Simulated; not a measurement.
# WBr6: a trial structure relaxed, part 2 of 3

Where does WBr6 go from the start given, structure listed in a database for this formula (R-3, No. 148)?

DFT PBE, scalar-relativistic, plane waves, PAW. Earlier steps stand in the parts before.

## (3) The relaxation

input.yaml reads:

```yaml
crystal:
  lattice:
    - [3.2802330711, 1.8938434466, 5.9655101414]
    - [-3.2802330711, 1.8938434466, 5.9655101414]
    - [0.0, -3.7876868932, 5.9655101414]
  atoms:
    - { symbol: W, position: [0.0, 0.0, 0.0] }
    - { symbol: Br, position: [0.22963767, 0.61673555, 0.91560504] }
    - { symbol: Br, position: [0.91560504, 0.22963767, 0.61673555] }
    - { symbol: Br, position: [0.61673555, 0.91560504, 0.22963767] }
    - { symbol: Br, position: [0.77036233, 0.38326445, 0.08439496] }
    - { symbol: Br, position: [0.08439496, 0.77036233, 0.38326445] }
    - { symbol: Br, position: [0.38326445, 0.08439496, 0.77036233] }
basis:
  ecutwfc: 420
kpoints:
  mp_grid: { grid: [6, 6, 6] }
hamiltonian:
  xc: pbe
scf:
  occupations: { method: gaussian, width: 0.02 }
output:
  forces: true
  stress: true
  eigenvalues: true
  write_density: true
  write_potential: true
  elf: true
  volumetric_format: npy
relax:
  adjacent_minimum: "off"
  f_tol: 0.01
  max_steps: 80
  cell: { stress_tol: 0.05 }
```

Started as:

```console
> dft run input.yaml --threads 1 --pin off --max-ram 2560MiB --backend cpu --events-out ev --progress --plain --runs-dir out
```

What it wrote:

```text
Warning: RAYON_NUM_THREADS=1 ignored (pool sized by the plan → 1); use --threads N
Engine: dft, x86_64-unknown-linux-gnu
Pseudopotentials: kind: paw
Pseudopotential: W, paw, valence charge 14, recommended cutoff 420 eV (normal), W.paw
Pseudopotential: Br, paw, valence charge 7, recommended cutoff 420 eV (normal), Br.paw
Functional definition: PBE
  parameter kappa = 0.804
  parameter beta = 0.06672455060314922
  exchange = pbe_x(kappa = kappa, mu = beta*pi^2/3)
  correlation = pbe_c(beta = beta)
Crystal: 7 atoms, lattice volume = 222.355 Å³
Basis set: ecut = 420 eV, 4327 PW (Γ), exchange–correlation on 96×96×96 points (8 copies of the dense FFT grid, shifted against one another)
Bands: 35, of which v1, the nominal top of the filled ones, is band 28 counted from 1 (27 counted from 0)
Symmetry: 6 space group operations
Space group: R-3 (ITA 148), of the structure as read, at distance tolerance 6.1e-5 Å
k-points: 40 of 216
Non-local potential: W, projectors of the file, l = 0: 3, l = 1: 2, l = 2: 2, l = 3: 1
Non-local potential: Br, projectors of the file, l = 0: 2, l = 1: 2, l = 2: 2
PAW form: soft (Blöchl's): semilocal exchange-correlation on the pseudo side does not see the compensation charge
PAW one-centre angular grid: W, 590 points (default); XC on 64 Gauss nodes
PAW one-centre angular grid: Br, 110 points (default); XC on 64 Gauss nodes
Initial density: superposition of atomic densities (neutral atoms: chi_scale 0, normalization atom), corrected by the library's trained network
Initial wavefunctions: pseudopotential atomic-orbital guess
Functional: x = pbe(κ = 0.804, μ = 0.2195149727645171), c = pbe(β = 0.06672455060314922)
SCF iter   1: F=—  HF=-27087.212894 eV  |F-HF|=—  |Δ(HF+E_count)|=         —  Δρ=1.52e-3  dr2=1.12e-2  ethr=1.77e-3  ⟨swp⟩=10.8  Hψ=7892  notcnv=0
preconditioner: auto → Resta (q_TF=auto, 2.168 Å⁻¹)  ε∞=4.8  [insulator: Δε(μ)=0.990 eV  Ē_g=8.843 eV  σ=0.020 eV  W_gap=1.00  n_scr=34 (ndim 8)  ℏωp=17.3 eV  f_vac=0.034  D(μ)=0.00/eV (n_scr^D=0)  ε∞_Penn≈4.8]
SCF iter   2: F=—  HF=-27087.215948 eV  |F-HF|=—  |Δ(HF+E_count)|=   3.05e-3  Δρ=1.29e-3  dr2=1.06e-2  ethr=2.00e-5  ⟨swp⟩=2.4  Hψ=3021  notcnv=0  defer=80
SCF iter   3: F=—  HF=-27087.214781 eV  |F-HF|=—  |Δ(HF+E_count)|=   1.17e-3  Δρ=4.88e-4  dr2=2.88e-4  ethr=1.90e-5  ⟨swp⟩=2.0  Hψ=1520  notcnv=0  defer=80
SCF iter   4: F=—  HF=-27087.215196 eV  |F-HF|=—  |Δ(HF+E_count)|=   4.15e-4  Δρ=2.09e-4  dr2=3.69e-4  ethr=5.15e-7  ⟨swp⟩=2.2  Hψ=2287  notcnv=0  defer=80
SCF iter   5: F=—  HF=-27087.215160 eV  |F-HF|=—  |Δ(HF+E_count)|=   3.56e-5  Δρ=7.63e-5  dr2=4.60e-5  ethr=5.15e-7  ⟨swp⟩=1.0  Hψ=1320  notcnv=0  defer=80
SCF iter   6: F=—  HF=-27087.215027 eV  |F-HF|=—  |Δ(HF+E_count)|=   1.33e-4  Δρ=1.39e-5  dr2=1.32e-6  ethr=8.22e-8  ⟨swp⟩=2.2  Hψ=1766  notcnv=0  defer=80
SCF iter   7: F=—  HF=-27087.215028 eV  |F-HF|=—  |Δ(HF+E_count)|=   2.61e-7  Δρ=8.63e-6  dr2=5.37e-7  ethr=2.36e-9  ⟨swp⟩=2.0  Hψ=1776  notcnv=0  defer=80
SCF iter   8: F=-27087.215027 eV  HF=-27087.215027 eV  |F-HF|=2.66e-8  |Δ(HF+E_count)|=   5.64e-8  Δρ=2.05e-6  dr2=3.06e-8  ethr=1.79e-10  ⟨swp⟩=14.2  Hψ=10914  notcnv=0
SCF 1 converged in 8 iterations: F = -27087.215027 eV  dr2 = 3.06e-8
relax step   1: F+E_penalty+E_count = -27087.21502744 eV  Δ(F+E_penalty+E_count) = +0.000e0 eV  max|allowed force component| = 1.227e-1 eV/Å  Δτ_max = 0.0000 Å  P = +1.287 GPa  Ω = 222.355 Å³  (8 SCF iters, dr2 threshold 1.00e-7 eV, accepted)
Crystal: 7 atoms, lattice volume = 241.378 Å³
Basis set: ecut = 420 eV, 4689 PW (Γ), exchange–correlation on 96×96×96 points (8 copies of the dense FFT grid, shifted against one another)
Initial density: handed on by an earlier stage of this run
Initial wavefunctions: those handed on with the density
iter 1 solved again at ethr=8.79e-5 eV; its pass at ethr=3.10e-3 eV (dr2=4.92e-2 eV) is discarded
SCF iter   1: F=—  HF=-27087.278797 eV  |F-HF|=—  |Δ(HF+E_count)|=         —  Δρ=3.27e-3  dr2=4.68e-2  ethr=8.79e-5  ⟨swp⟩=2.3  Hψ=9025  notcnv=0
preconditioner: auto → Resta (q_TF=auto, 2.139 Å⁻¹)  ε∞=4.7  [insulator: Δε(μ)=1.081 eV  Ē_g=8.657 eV  σ=0.020 eV  W_gap=1.00  n_scr=46 (ndim 8)  ℏωp=16.6 eV  f_vac=0.063  D(μ)=0.00/eV (n_scr^D=0)  ε∞_Penn≈4.7]
SCF iter   2: F=—  HF=-27087.274568 eV  |F-HF|=—  |Δ(HF+E_count)|=   4.23e-3  Δρ=2.33e-3  dr2=2.34e-2  ethr=8.37e-5  ⟨swp⟩=3.0  Hψ=2197  notcnv=0
SCF iter   3: F=—  HF=-27087.271917 eV  |F-HF|=—  |Δ(HF+E_count)|=   2.65e-3  Δρ=1.12e-3  dr2=3.17e-3  ethr=4.18e-5  ⟨swp⟩=2.6  Hψ=1673  notcnv=0
SCF iter   4: F=—  HF=-27087.271620 eV  |F-HF|=—  |Δ(HF+E_count)|=   2.97e-4  Δρ=2.71e-4  dr2=2.23e-4  ethr=5.66e-6  ⟨swp⟩=2.1  Hψ=2370  notcnv=0
SCF iter   5: F=—  HF=-27087.271567 eV  |F-HF|=—  |Δ(HF+E_count)|=   5.32e-5  Δρ=5.82e-5  dr2=1.56e-5  ethr=3.98e-7  ⟨swp⟩=3.0  Hψ=2567  notcnv=0
SCF iter   6: F=—  HF=-27087.271571 eV  |F-HF|=—  |Δ(HF+E_count)|=   4.24e-6  Δρ=1.21e-5  dr2=7.72e-7  ethr=2.79e-8  ⟨swp⟩=2.6  Hψ=2548  notcnv=0
SCF iter   7: F=-27087.271573 eV  HF=-27087.271573 eV  |F-HF|=7.72e-8  |Δ(HF+E_count)|=   1.24e-6  Δρ=2.68e-6  dr2=3.17e-8  ethr=1.25e-9  ⟨swp⟩=12.4  Hψ=11433  notcnv=0
SCF 2 converged in 7 iterations: F = -27087.271573 eV  dr2 = 3.17e-8
relax step   2: F+E_penalty+E_count = -27087.27157268 eV  Δ(F+E_penalty+E_count) = -5.655e-2 eV  max|allowed force component| = 1.129e-1 eV/Å  Δτ_max = 0.0464 Å  P = -0.194 GPa  Ω = 241.378 Å³  energy of the carried Pulay correction = -1.788e-3 eV  (7 SCF iters, dr2 threshold 7.00e-7 eV, accepted)
Crystal: 7 atoms, lattice volume = 253.079 Å³
Basis set: ecut = 420 eV, 4965 PW (Γ), exchange–correlation on 96×96×96 points (8 copies of the dense FFT grid, shifted against one another)
iter 1 solved again at ethr=1.31e-5 eV; its pass at ethr=3.10e-3 eV (dr2=7.35e-3 eV) is discarded
SCF iter   1: F=—  HF=-27087.287379 eV  |F-HF|=—  |Δ(HF+E_count)|=         —  Δρ=2.16e-3  dr2=7.71e-3  ethr=1.31e-5  ⟨swp⟩=3.0  Hψ=9120  notcnv=0
preconditioner: auto → Resta (q_TF=auto, 2.122 Å⁻¹)  ε∞=4.5  [insulator: Δε(μ)=1.046 eV  Ē_g=8.629 eV  σ=0.020 eV  W_gap=1.00  n_scr=46 (ndim 8)  ℏωp=16.2 eV  f_vac=0.090  D(μ)=0.00/eV (n_scr^D=0)  ε∞_Penn≈4.5]
SCF iter   2: F=—  HF=-27087.286772 eV  |F-HF|=—  |Δ(HF+E_count)|=   6.07e-4  Δρ=1.19e-3  dr2=2.92e-3  ethr=1.31e-5  ⟨swp⟩=2.0  Hψ=1529  notcnv=0
SCF iter   3: F=—  HF=-27087.286687 eV  |F-HF|=—  |Δ(HF+E_count)|=   8.51e-5  Δρ=6.94e-4  dr2=1.75e-3  ethr=5.21e-6  ⟨swp⟩=2.6  Hψ=2201  notcnv=0
SCF iter   4: F=—  HF=-27087.286557 eV  |F-HF|=—  |Δ(HF+E_count)|=   1.30e-4  Δρ=9.03e-5  dr2=2.93e-5  ethr=3.12e-6  ⟨swp⟩=1.0  Hψ=1400  notcnv=0
SCF iter   5: F=—  HF=-27087.286459 eV  |F-HF|=—  |Δ(HF+E_count)|=   9.83e-5  Δρ=1.40e-5  dr2=1.25e-6  ethr=5.24e-8  ⟨swp⟩=2.1  Hψ=2183  notcnv=0
SCF iter   6: F=-27087.286460 eV  HF=-27087.286460 eV  |F-HF|=1.65e-7  |Δ(HF+E_count)|=   1.33e-6  Δρ=4.26e-6  dr2=8.14e-8  ethr=1.25e-9  ⟨swp⟩=12.9  Hψ=11997  notcnv=0
SCF 3 converged in 6 iterations: F = -27087.286460 eV  dr2 = 8.14e-8
relax step   3: F+E_penalty+E_count = -27087.28646023 eV  Δ(F+E_penalty+E_count) = -1.489e-2 eV  max|allowed force component| = 4.345e-2 eV/Å  Δτ_max = 0.0475 Å  P = +0.153 GPa  Ω = 253.079 Å³  energy of the carried Pulay correction = -2.817e-3 eV  (6 SCF iters, dr2 threshold 7.00e-7 eV, accepted)
[... 12 lines left out ...]
relax step   4: F+E_penalty+E_count = -27087.28430225 eV  Δ(F+E_penalty+E_count) = +2.158e-3 eV  max|allowed force component| = 1.138e-1 eV/Å  Δτ_max = 0.0445 Å  P = +0.251 GPa  Ω = 262.598 Å³  energy of the carried Pulay correction = -3.618e-3 eV  (7 SCF iters, dr2 threshold 2.21e-7 eV, rejected (line search))
[... 14 lines left out ...]
relax step   5: F+E_penalty+E_count = -27087.28959901 eV  Δ(F+E_penalty+E_count) = -3.139e-3 eV  max|allowed force component| = 2.009e-3 eV/Å  Δτ_max = 0.0169 Å  P = +0.056 GPa  Ω = 257.766 Å³  energy of the carried Pulay correction = -3.215e-3 eV  (9 SCF iters, accepted)
[... 11 lines left out ...]
relax step   6: F+E_penalty+E_count = -27087.29024763 eV  Δ(F+E_penalty+E_count) = -6.486e-4 eV  max|allowed force component| = 9.717e-3 eV/Å  Δτ_max = 0.0164 Å  P = +0.037 GPa  Ω = 262.895 Å³  energy of the carried Pulay correction = -3.642e-3 eV  (7 SCF iters, dr2 threshold 1.01e-8 eV, accepted)
[... 11 lines left out ...]
relax step   7: F+E_penalty+E_count = -27087.29042272 eV  Δ(F+E_penalty+E_count) = -1.751e-4 eV  max|allowed force component| = 1.094e-3 eV/Å  Δτ_max = 0.0114 Å  P = +0.002 GPa  Ω = 263.753 Å³  energy of the carried Pulay correction = -3.713e-3 eV  (6 SCF iters, dr2 threshold 7.12e-9 eV, accepted)
[... 13 lines left out ...]
relax step   8: F+E_penalty+E_count = -27087.29048624 eV  Δ(F+E_penalty+E_count) = -6.352e-5 eV  max|allowed force component| = 4.209e-3 eV/Å  Δτ_max = 0.0167 Å  P = -0.015 GPa  Ω = 264.645 Å³  energy of the carried Pulay correction = -3.786e-3 eV  (8 SCF iters, accepted)
Basis set: ecut = 420 eV, 5163 PW (Γ), exchange–correlation on 100×100×100 points (8 copies of the dense FFT grid, shifted against one another)
Initial wavefunctions: pseudopotential atomic-orbital guess (no wavefunctions were taken with the density)
iter 1 solved again at ethr=2.77e-6 eV; its pass at ethr=3.10e-3 eV (dr2=1.55e-3 eV) is discarded
SCF iter   1: F=—  HF=-27087.293667 eV  |F-HF|=—  |Δ(HF+E_count)|=         —  Δρ=1.62e-4  dr2=7.04e-6  ethr=2.77e-6  ⟨swp⟩=3.0  Hψ=11292  notcnv=0
eigensolver tolerance schedule: the retry pair's looser diagonalisation over-reported the residual by 219.38 of it (diagonalisation noise at 0.24 of the residual, at the tolerance the schedule requests for it); recorded, not acted on — ethr = c·dr2/N_el stays at c = 1.0e-1
preconditioner: auto → Resta (q_TF=auto, 2.106 Å⁻¹)  ε∞=4.4  [insulator: Δε(μ)=1.108 eV  Ē_g=8.595 eV  σ=0.020 eV  W_gap=1.00  n_scr=52 (ndim 8)  ℏωp=15.8 eV  f_vac=0.114  D(μ)=0.00/eV (n_scr^D=0)  ε∞_Penn≈4.4]
SCF iter   2: F=—  HF=-27087.294016 eV  |F-HF|=—  |Δ(HF+E_count)|=   3.49e-4  Δρ=8.33e-5  dr2=1.77e-6  ethr=1.26e-8  ⟨swp⟩=2.0  Hψ=2467  notcnv=0
SCF iter   3: F=—  HF=-27087.294024 eV  |F-HF|=—  |Δ(HF+E_count)|=   7.26e-6  Δρ=5.33e-6  dr2=1.48e-7  ethr=3.17e-9  ⟨swp⟩=2.0  Hψ=2471  notcnv=0
SCF iter   4: F=—  HF=-27087.294024 eV  |F-HF|=—  |Δ(HF+E_count)|=   5.37e-8  Δρ=3.36e-6  dr2=6.87e-8  ethr=2.64e-10  ⟨swp⟩=2.8  Hψ=2017  notcnv=0
SCF iter   5: F=—  HF=-27087.294024 eV  |F-HF|=—  |Δ(HF+E_count)|=   2.59e-9  Δρ=1.32e-6  dr2=9.58e-9  ethr=1.23e-10  ⟨swp⟩=1.0  Hψ=1400  notcnv=0
SCF iter   6: F=—  HF=-27087.294024 eV  |F-HF|=—  |Δ(HF+E_count)|=  6.55e-11  Δρ=3.45e-7  dr2=5.68e-10  ethr=1.71e-11  ⟨swp⟩=1.0  Hψ=1400  notcnv=0
SCF iter   7: F=-27087.294024 eV  HF=-27087.294024 eV  |F-HF|=7.28e-12  |Δ(HF+E_count)|=  1.09e-11  Δρ=3.37e-8  dr2=4.03e-12  ethr=1.00e-12  ⟨swp⟩=5.5  Hψ=8022  notcnv=0
SCF 9 converged in 7 iterations: F = -27087.294024 eV  dr2 = 4.03e-12
relax step   9: F+E_penalty+E_count = -27087.29402379 eV  Δ(F+E_penalty+E_count) = -3.538e-3 eV  max|allowed force component| = 4.821e-3 eV/Å  Δτ_max = 0.0000 Å  P = -0.011 GPa  Ω = 264.645 Å³  stress off target by 1.48e-2 GPa  SCF on the basis re-selected at this cell (its energy is not comparable with the rows above)  (7 SCF iters)
basis re-selected at this cell: Δ(F+E_penalty+E_count) = -3.538e-3 eV, ΔP = +0.004 GPa vs the last step (what re-selecting the basis moved, of the pressure what is left beyond the Pulay correction that the steps carried, after the strain that the cell walked since its last selection, with what the two solves' SCF thresholds leave and, on support functions, any second-order correction that the steps lacked; it is no measure of the basis error at this ecutwfc). The dense FFT grid was sized anew with the basis: this SCF ran on 50×50×50 points, the steps before it on 48×48×48, so part of this shift can come from that change (see relax.cell in the input reference). This SCF's stress stands 1.48e-2 GPa from its target on what of the cell is left free (relax.cell.stress_tol is 5.00e-2 GPa) and its largest allowed force component is 4.82e-3 eV/Å (relax.f_tol is 1.00e-2 eV/Å): within both
SCF converged after 7 iterations
Free energy (F): -27087.294024 eV
Harris-Foulkes:  -27087.294024 eV  (|F-HF|=7.28e-12)
Internal energy: -27087.294024 eV  (E = F + TS)
E sigma→0 (E₀):  -27087.294024 eV
Fermi energy:    1.564137 eV
--- Per-component energies (eV) ---
  E_band       = -554.029061
  E_kinetic    = 1238.788213
  E_local      = -3931.651205  (includes V_loc(G=0)·N_el)
  E_nonlocal   = 420.928981
  E_hartree    = 1380.700513
  E_xc         = -1846.014302
  E_vxc        = -849.574663  (∫ρ·V_xc dr)
  E_paw        = -22041.916457  (= ΣΔE_a)
  E_vpaw       = -193.921332  (= ΣTr[D̂ρ^β])
  E_aug_tail   = -0.000069  (compensation charges beyond the density's cutoff)
  E_ewald      = -2308.129697
  E_smearing   = -0.000000  (= −TS)
  E_closure    = 0.000000  (closes the sum)
  Σ components = -27087.294024   (vs F -27087.294024, Δ=0.00e0)
--- Forces (eV/Å), atoms counted from 1 ---
  atom   1  W     -0.00000000     0.00000000    -0.00000000
  atom   2  Br    -0.00482108    -0.00007847     0.00143090
  atom   3  Br     0.00247850    -0.00413594     0.00143090
  atom   4  Br     0.00234258     0.00421441     0.00143090
  atom   5  Br     0.00482108     0.00007847    -0.00143090
  atom   6  Br    -0.00247850     0.00413594    -0.00143090
  atom   7  Br    -0.00234258    -0.00421441    -0.00143090
  max |Σ_I F_I| component: 1.82e-17 eV/Å
--- Stress (GPa, compression-positive) ---
       -0.009347      -0.000000      -0.000000
        0.000000      -0.009347      -0.000000
       -0.000000      -0.000000      -0.014804
  P = ⅓ Tr σ = -0.0112 GPa (-0.112 kbar)
--- Band table (eV; the first three rows and the last of 40) ---
  k-point 0: bands = ["-74.0772", "-38.1804", "-38.1804", "-38.1787", "-13.1042", "-12.3815", "-12.3815", "-12.2938", "-12.2769", "-12.2769", "-3.3216", "-2.4553", "-2.4553", "-2.1348", "-1.9688", "-1.9688", "-1.4581", "-1.4581", "-1.3021", "-0.0840", "0.4504", "0.4504", "0.5332", "0.7747", "0.7747", "0.8259", "0.8259", "0.8552", "2.1179", "2.3504", "2.3504", "5.4482", "5.4482", "6.6452", "8.3216"]
  k-point 1: bands = ["-74.0772", "-38.1804", "-38.1804", "-38.1787", "-13.0830", "-12.3865", "-12.3796", "-12.3040", "-12.2905", "-12.2784", "-3.2907", "-2.4745", "-2.4512", "-2.1004", "-1.9954", "-1.9591", "-1.4735", "-1.3639", "-1.2647", "0.0038", "0.3065", "0.4136", "0.5113", "0.5864", "0.6919", "0.7899", "0.8607", "0.9460", "2.1983", "2.3214", "2.4046", "5.3814", "5.4296", "6.9810", "8.5842"]
  k-point 2: bands = ["-74.0772", "-38.1804", "-38.1804", "-38.1787", "-13.0361", "-12.3956", "-12.3770", "-12.3543", "-12.2967", "-12.2767", "-3.2280", "-2.5131", "-2.4569", "-2.0746", "-1.9312", "-1.8673", "-1.5413", "-1.2987", "-1.1558", "0.0386", "0.0760", "0.2472", "0.3888", "0.5064", "0.7364", "0.8182", "0.8567", "0.9345", "2.2213", "2.3146", "2.5386", "5.2568", "5.4091", "7.7840", "8.4404"]
  k-point 39: bands = ["-74.0772", "-38.1804", "-38.1804", "-38.1787", "-13.0206", "-12.4042", "-12.3698", "-12.3698", "-12.2896", "-12.2896", "-3.1302", "-2.5139", "-2.5139", "-1.9188", "-1.8612", "-1.8612", "-1.3146", "-1.3146", "-1.2453", "-0.2201", "-0.0557", "0.1394", "0.1394", "0.6684", "0.7051", "0.7051", "0.8668", "0.8668", "2.3342", "2.4742", "2.4742", "5.2701", "5.2701", "8.2625", "8.3638"]
--- Relaxed structure (8 steps of the walk, 7 accepted, 1 SCFs on fresh bases) ---
  F+E_penalty+E_count = -27087.29402379 eV   max|allowed force component| = 4.821e-3 eV/Å   (the final SCF, on the basis selected at the relaxed cell)
  cell:  # Å, volume = 264.6448 Å³
    - [3.499470495637644, 2.0204202326775467, 6.238327129817321]
    - [-3.499470495637644, 2.0204202326775467, 6.238327129817321]
    - [4.532793782103643e-18, -4.040840465355093, 6.238327129817321]
  atoms:
    - { symbol: W, position: [-7.702103210383594e-20, 7.407654788759782e-20, -1.8139696335215189e-19] }
    - { symbol: Br, position: [0.217671422476302, 0.6402648875319888, 0.9132515142108097] }
    - { symbol: Br, position: [0.91325151421081, 0.21767142247630222, 0.6402648875319891] }
    - { symbol: Br, position: [0.6402648875319891, 0.91325151421081, 0.21767142247630217] }
    - { symbol: Br, position: [0.7823285775236977, 0.3597351124680108, 0.08674848578918992] }
    - { symbol: Br, position: [0.08674848578918998, 0.7823285775236977, 0.35973511246801093] }
    - { symbol: Br, position: [0.3597351124680108, 0.08674848578918992, 0.7823285775236977] }
```

Wall time 6.4 min (1 thread of Intel Xeon Platinum 8259CL at 2.50GHz (Skylake/Cascade Lake), shared host); peak memory 0.69 GiB.

Relaxation path:

```csv
step,E - E(step 1) (eV/cell),largest force component (eV/Å),pressure (GPa),volume (Å³)
1,0.0000,0.1227,1.29,222.36
2,-0.0565,0.1129,-0.19,241.38
3,-0.0714,0.0435,0.15,253.08
4,-0.0693,0.1138,0.25,262.60
5,-0.0746,0.0020,0.06,257.77
6,-0.0752,0.0097,0.04,262.89
7,-0.0754,0.0011,0.00,263.75
8,-0.0755,0.0042,-0.02,264.64
9,-0.0790,0.0048,-0.01,264.64
```

Step 1 is the start. Step 9 repeats the geometry before it on a plane-wave basis chosen anew for that cell, so its energy need not be comparable with the rows above. Step 4 was tried and not accepted.

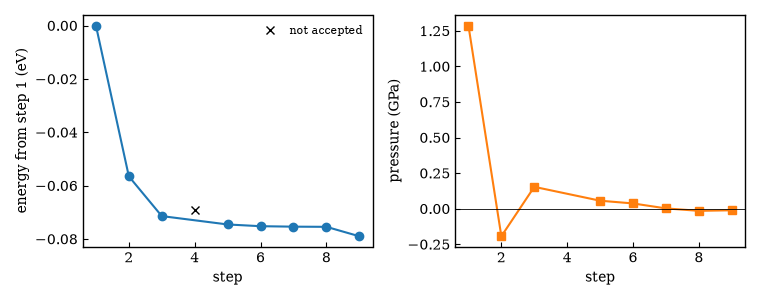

Energy and pressure along the relaxation.

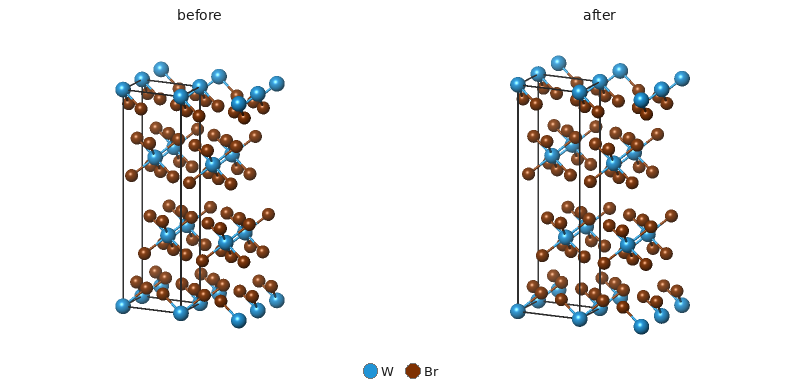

Before and after, at one scale.

Lengths and angles in the start's conventional setting:

|  | before | after | change |
| --- | --- | --- | --- |
| a (Å) | 6.560 | 6.999 | +6.7 % |
| b (Å) | 6.560 | 6.999 | +6.7 % |
| c (Å) | 17.897 | 18.715 | +4.6 % |
| volume (Å³/atom) | 31.77 | 37.81 | +19.0 % |
| shortest distance (Å) | 2.461 | 2.475 | +0.5 % |
| space group (0.01 Å) | R-3 | R-3 | same |

The end holds layers, chains or molecules that no bond joins, and this functional has no dispersion term, so the space between them comes out too large.

Forces and stress were held to the start's 6 operations: a distortion of lower symmetry was not tested.

The maps below are laid out on this run's own conventional cell (a, b, c = 6.999, 6.999, 18.715 Å).

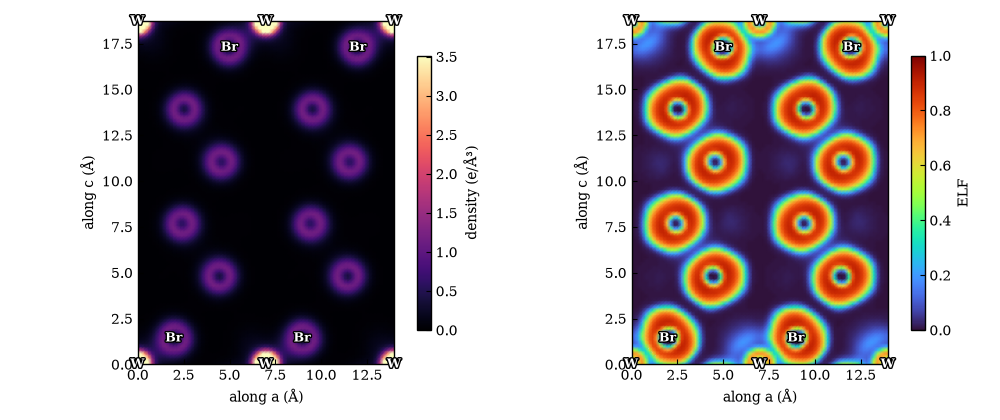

Density (left) and ELF (right) in a lattice plane of the grid's cell (edges 7.00 and 18.71 Å, at 0.000 of the third edge), which holds W and Br. Only atoms in the plane are labelled; the density scale stops at 3.51 e/Å³. Both are smooth fields of the valence electrons: close to the nuclei they are not physical.

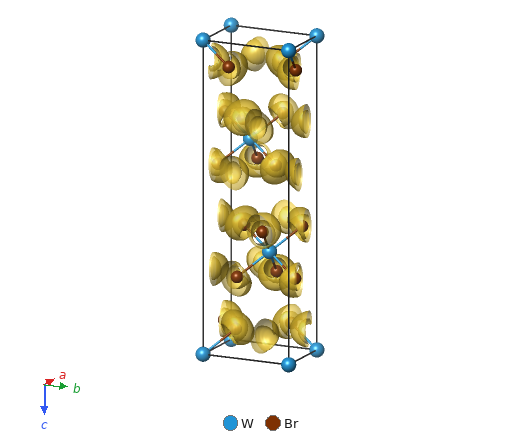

Surface of ELF = 0.85, drawn in one cell.

The highest ELF values outside the cores: 0.91 beside Br, off the lines to its neighbours, 0.8 Å from Br; 0.91 in the shell around Br, 0.9 Å from Br.

[end of part 2 of 3]
